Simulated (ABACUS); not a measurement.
## Geometry relaxation of Cu (part 1 of 2)

The run: geometry relaxation of Cu (Fm-3m, 1 atom in the cell). Method and program: Kohn-Sham DFT of a periodic cell, SCAN, SG15 ONCV 1.2 PBE, no spin polarisation (ABACUS 3.10.1).

The structure derives from an entry of the Crystallography Open Database.

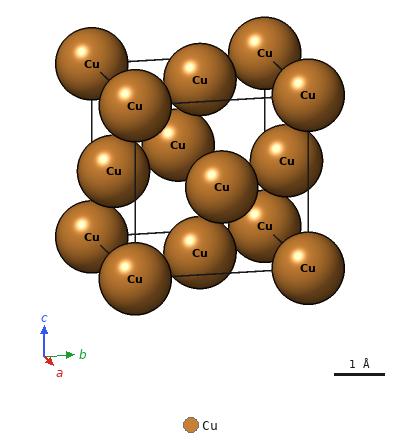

**Figure 1.** The starting structure (spheres-only view of the cell 4 times as large as that of the calculation, set on its symmetry axes, seen slightly off an axis).

## Input file
```
INPUT_PARAMETERS
suffix              Cu
calculation         cell-relax
basis_type          lcao
pseudo_dir          ./
orbital_dir         ./
symmetry            1
dft_functional      scan
ecutwfc             100
pseudo_rcut         10
nspin               1
nbands              14
ks_solver           genelpa
smearing_method     fd
smearing_sigma      0.00367493
scf_thr             1e-07
scf_nmax            100
mixing_type         broyden
mixing_beta         0.7
cal_force           1
cal_stress          1
mixing_tau          1
out_mul             1
relax_nmax          60
force_thr_ev        0.02
relax_method        cg
out_stru            1
stress_thr          0.5
```

## File STRU
```
ATOMIC_SPECIES
Cu 63.5460 Cu_ONCV_PBE-1.2.upf

NUMERICAL_ORBITAL
Cu_confined-atom_7au_3s2p2d1f.orb

LATTICE_CONSTANT
1.8897261246

LATTICE_VECTORS
0.0000000000 1.8075000000 1.8075000000
1.8075000000 0.0000000000 1.8075000000
1.8075000000 1.8075000000 0.0000000000

ATOMIC_POSITIONS
Direct

Cu
0.0
1
0.0000000000 0.0000000000 0.0000000000 1 1 1
```

## File KPT
```
K_POINTS
0
Gamma
10 10 10 0 0 0
```

Launched with:
```bash
OMP_NUM_THREADS=1 mpirun -np 4 abacus > log
```

## The program's output
```
ABACUS v3.10.1

               Atomic-orbital Based Ab-initio Computation at UStc

 ------------------------------------------------------------------------------------

 READING GENERAL INFORMATION
                           global_out_dir = OUT.Cu/
                           global_in_card = INPUT
                               pseudo_dir = ./
                              orbital_dir = ./
                                    DSIZE = 4
                                    GSIZE = 1

 READING UNITCELL INFORMATION
                                    ntype = 1
                  lattice constant (Bohr) = 1.88973
              lattice constant (Angstrom) = 1

 READING ATOM TYPE 1
                               atom label = Cu
                      L=0, number of zeta = 3
                      L=1, number of zeta = 2
                      L=2, number of zeta = 2
                      L=3, number of zeta = 1
             number of atom for this type = 1

                        TOTAL ATOM NUMBER = 1
DIRECT COORDINATES
    atom                   x                   y                   z     mag                  vx                  vy                  vz
taud_Cu1            0.0000000000        0.0000000000        0.0000000000  0.0000        0.0000000000        0.0000000000        0.0000000000

                          Volume (Bohr^3) = 79.7006
                             Volume (A^3) = 11.8104

 Lattice vectors: (Cartesian coordinate: in unit of a_0)
                   +0             +1.8075             +1.8075
              +1.8075                  +0             +1.8075
              +1.8075             +1.8075                  +0
 Reciprocal vectors: (Cartesian coordinate: in unit of 2 pi/a_0)
            -0.276625           +0.276625           +0.276625
            +0.276625           -0.276625           +0.276625
            +0.276625           +0.276625           -0.276625
 The esolver type has been set to : ksdft_lcao

                PAO radial cut off (Bohr) = 10

 Read in pseudopotential file is Cu_ONCV_PBE-1.2.upf
                     pseudopotential type = NC
          exchange-correlation functional = PBE
                 nonlocal core correction = 0
                        valence electrons = 19
                                     lmax = 2
                           number of zeta = 0
                     number of projectors = 6
                           L of projector = 0
                           L of projector = 0
                           L of projector = 1
                           L of projector = 1
                           L of projector = 2
                           L of projector = 2
 XC functional updated to : scan
          exchange-correlation functional = SCAN
     initial pseudo atomic orbital number = 0

 SETUP THE ELECTRONS NUMBER
            electron number of element Cu = 19
      total electron number of element Cu = 19
            AUTOSET number of electrons:  = 19
                           occupied bands = 10
                                   NLOCAL = 26
                                   NBANDS = 14
                                   NBANDS = 14
                                   NLOCAL = 26

%%%%%%%%%%%%%%%%%%%%%%%%%%%%%%%%%%%%%%%%%%%%%%%%%%%%%%%%%%%%%%%%%%%%%%%%%%%%%%%%%%%%%%%%%%%%%%%%%%%%%%%%%%
 Warning: the number of valence electrons in pseudopotential > 11 for Cu: [Ar] 3d10 4s1
 Pseudopotentials with additional electrons can yield (more) accurate outcomes, but may be less efficient.
 If you're confident that your chosen pseudopotential is appropriate, you can safely ignore this warning.
%%%%%%%%%%%%%%%%%%%%%%%%%%%%%%%%%%%%%%%%%%%%%%%%%%%%%%%%%%%%%%%%%%%%%%%%%%%%%%%%%%%%%%%%%%%%%%%%%%%%%%%%%%

 SETUP THE PLANE WAVE BASIS
 energy cutoff for charge/potential (unit:Ry) = 400
            fft grid for charge/potential = [ 32, 32, 32 ]
                        fft grid division = [ 4, 4, 4 ]
        big fft grid for charge/potential = [ 8, 8, 8 ]
                                     nbxx = 128
                                     nrxx = 8192

 SETUP PLANE WAVES FOR CHARGE/POTENTIAL
                    number of plane waves = 10849
                         number of sticks = 649

 PARALLEL PW FOR CHARGE/POTENTIAL
     PROC   COLUMNS(POT)             PW
        1            162           2712
        2            163           2714
        3            162           2712
        4            162           2711
 --------------- sum -------------------
        4            649          10849
                            number of |g| = 159
                                  max |g| = 36.1181
                                  min |g| = 0.229564

----------- Double Check Mixing Parameters Begin ------------
mixing_type: broyden
mixing_beta: 0.7
mixing_gg0: 1
mixing_gg0_min: 0.1
mixing_ndim: 8
----------- Double Check Mixing Parameters End ------------

 LATTICE VECTORS: (CARTESIAN COORDINATE: IN UNIT OF A0)
                   +0             +1.8075             +1.8075
              +1.8075                  +0             +1.8075
              +1.8075             +1.8075                  +0
                       right hand lattice = 1
                                   NORM_A = 2.55619
                                   NORM_B = 2.55619
                                   NORM_C = 2.55619
                           ALPHA (DEGREE) = 60
                           BETA  (DEGREE) = 60
                           GAMMA (DEGREE) = 60

 The lattice vectors have been changed (STRU_SIMPLE.cif)

(for optimal symmetric configuration:)
                             BRAVAIS TYPE = 3
                     BRAVAIS LATTICE NAME = 03. Cubic F (face-centered)
                                    ibrav = 3
                                    IBRAV = 3
                                  BRAVAIS = FACE CENTERED CUBIC
                       LATTICE CONSTANT A = 3.615
Original cell was already a primitive cell.
                        ROTATION MATRICES = 48
              PURE POINT GROUP OPERATIONS = 48
                   SPACE GROUP OPERATIONS = 48
                              POINT GROUP = O_h
               POINT GROUP IN SPACE GROUP = O_h

 SETUP K-POINTS
                                    nspin = 1
                   Input type of k points = Monkhorst-Pack(Gamma)
                                   nkstot = 1000
                       right hand lattice = 1
(for reciprocal lattice: )
                             BRAVAIS TYPE = 2
                     BRAVAIS LATTICE NAME = 02. Cubic I (body-centered)
                                    ibrav = 2
                       right hand lattice = 1
(for k-lattice: )
                             BRAVAIS TYPE = 2
                     BRAVAIS LATTICE NAME = 02. Cubic I (body-centered)
                                    ibrav = 2
                       right hand lattice = 1
                        ROTATION MATRICES = 48
                               nkstot_ibz = 47
K-POINTS REDUCTION ACCORDING TO SYMMETRY
     IBZ    DIRECT_X    DIRECT_Y    DIRECT_Z  WEIGHT  ibz2bz
       1  0.00000000  0.00000000  0.00000000  0.0010       0
       2  0.10000000  0.10000000  0.10000000  0.0080       1
       3  0.20000000  0.20000000  0.20000000  0.0080       2
       4  0.30000000  0.30000000  0.30000000  0.0080       3
       5  0.40000000  0.40000000  0.40000000  0.0080       4
       6  0.50000000  0.50000000  0.50000000  0.0040       5
       7  0.10000000  0.10000000  0.00000000  0.0060      11
       8  0.20000000  0.20000000  0.10000000  0.0240      12
       9  0.30000000  0.30000000  0.20000000  0.0240      13
      10  0.40000000  0.40000000  0.30000000  0.0240      14
      11  0.50000000  0.50000000  0.40000000  0.0240      15
      12  0.50000000  0.40000000  0.40000000  0.0240      16
      13  0.40000000  0.30000000  0.30000000  0.0240      17
      14  0.30000000  0.20000000  0.20000000  0.0240      18
      15  0.10000000  0.10000000  0.20000000  0.0120      19
      16  0.20000000  0.20000000  0.00000000  0.0060      22
      17  0.30000000  0.30000000  0.10000000  0.0240      23
      18  0.40000000  0.40000000  0.20000000  0.0240      24
      19  0.50000000  0.50000000  0.30000000  0.0240      25
      20 -0.40000000  0.40000000  0.40000000  0.0240      26
      21  0.50000000  0.30000000  0.30000000  0.0240      27
      22  0.40000000  0.20000000  0.20000000  0.0120      28
      23  0.30000000  0.30000000  0.00000000  0.0060      33
      24  0.40000000  0.40000000  0.10000000  0.0240      34
      25  0.50000000  0.50000000  0.20000000  0.0240      35
      26 -0.30000000  0.40000000  0.40000000  0.0240      36
      27 -0.40000000  0.30000000  0.30000000  0.0120      37
      28  0.40000000  0.40000000  0.00000000  0.0060      44
      29  0.50000000  0.50000000  0.10000000  0.0240      45
      30 -0.20000000  0.40000000  0.40000000  0.0120      46
[... 17 further k points ...]

                               nkstot now = 47
[... K-POINTS DIRECT COORDINATES: 47 rows ...]

           k-point number in this process = 47
       minimum distributed K point number = 47
[... stars of the k points ...]

[... K-POINTS CARTESIAN COORDINATES: 47 rows ...]

[... K-POINTS DIRECT COORDINATES: 47 rows ...]

 SETUP PLANE WAVES FOR WAVE FUNCTIONS
     energy cutoff for wavefunc (unit:Ry) = 100
              fft grid for wave functions = [ 32, 32, 32 ]
                    number of plane waves = 1917
                         number of sticks = 199

 PARALLEL PW FOR WAVE FUNCTIONS
     PROC   COLUMNS(POT)             PW
        1             50            481
        2             49            477
        3             50            479
        4             50            480
 --------------- sum -------------------
        4            199           1917

 SET NONLOCAL PSEUDOPOTENTIAL PROJECTORS
 max number of nonlocal projetors among all species is 6

 -------------------------------------------
 STEP OF RELAXATION : 1
 -------------------------------------------

 SETUP SEARCHING RADIUS FOR PROGRAM TO SEARCH ADJACENT ATOMS
                  longest orb rcut (Bohr) = 7
   longest nonlocal projector rcut (Bohr) = 1.96
                     search radius (Bohr) = 17.9
              searching radius is (Bohr)) = 17.9
         searching radius unit is (Bohr)) = 1.89
                         PeriodicBoundary = 1
                        Radius(unit:lat0) = 9.48
                                   glayer = [ 6, 6, 6 ]
                             glayer_minus = [ 5, 5, 5 ]

Find the coordinate range of the input atom(unit:lat0).
                                  min_tau = [ -18.1, -18.1, -18.1 ]
                                  max_tau = [ 18.1, 18.1, 18.1 ]
                                BoxNumber = [ 11, 11, 11 ]

 SETUP EXTENDED REAL SPACE GRID FOR GRID INTEGRATION
                          real space grid = [ 32, 32, 32 ]
                 big cell numbers in grid = [ 8, 8, 8 ]
             meshcell numbers in big cell = [ 4, 4, 4 ]
                        extended fft grid = [ 15, 15, 15 ]
                dimension of extened grid = [ 39, 39, 39 ]
                            UnitCellTotal = 125
              Atom number in sub-FFT-grid = 1
    Local orbitals number in sub-FFT-grid = 26
                                ParaV.nnr = 42081
                                 init_chg = atomic

 LCAO ALGORITHM --------------- ION=   1  ELEC=   1--------------------------------

 Density error is 0.0188382301487
----------------------------------------------------------
     Energy           Rydberg                 eV
----------------------------------------------------------
 E_KohnSham     -365.0667816709      -4966.9883812462
 E_Harris       -363.5141627555      -4945.8639171747
 E_Fermi        1.2452320856         16.9422516961
----------------------------------------------------------

 LCAO ALGORITHM --------------- ION=   1  ELEC=   2--------------------------------

 Density error is 0.00588205400141
----------------------------------------------------------
     Energy           Rydberg                 eV
----------------------------------------------------------
 E_KohnSham     -365.1320353908      -4967.8762036521
 E_Harris       -364.3929289056      -4957.8201440257
 E_Fermi        1.2577975529         17.1132136502
----------------------------------------------------------

 LCAO ALGORITHM --------------- ION=   1  ELEC=   3--------------------------------

 Density error is 0.00367503668398
----------------------------------------------------------
     Energy           Rydberg                 eV
----------------------------------------------------------
 E_KohnSham     -365.1390057571      -4967.9710403517
 E_Harris       -365.6235224139      -4974.5632276596
 E_Fermi        1.2690769040         17.2666770948
----------------------------------------------------------

 LCAO ALGORITHM --------------- ION=   1  ELEC=   4--------------------------------

 Density error is 0.00177004640317
----------------------------------------------------------
     Energy           Rydberg                 eV
----------------------------------------------------------
 E_KohnSham     -365.1413704413      -4968.0032135307
 E_Harris       -364.9174167197      -4964.9561668289
 E_Fermi        1.2629736945         17.1836386697
----------------------------------------------------------

 LCAO ALGORITHM --------------- ION=   1  ELEC=   5--------------------------------

 Density error is 0.000430827038152
----------------------------------------------------------
     Energy           Rydberg                 eV
----------------------------------------------------------
 E_KohnSham     -365.1415179845      -4968.0052209590
 E_Harris       -365.1119591807      -4967.6030528006
 E_Fermi        1.2653799076         17.2163768781
----------------------------------------------------------

 LCAO ALGORITHM --------------- ION=   1  ELEC=   6--------------------------------

 Density error is 0.000126424622618
----------------------------------------------------------
     Energy           Rydberg                 eV
----------------------------------------------------------
 E_KohnSham     -365.1415181132      -4968.0052227094
 E_Harris       -365.1255797241      -4967.7883698005
 E_Fermi        1.2655540246         17.2187458616
----------------------------------------------------------

 LCAO ALGORITHM --------------- ION=   1  ELEC=   7--------------------------------

 Density error is 4.22323607772e-05
----------------------------------------------------------
     Energy           Rydberg                 eV
----------------------------------------------------------
 E_KohnSham     -365.1415184151      -4968.0052268172
 E_Harris       -365.1468712488      -4968.0780558555
 E_Fermi        1.2657717824         17.2217086087
```
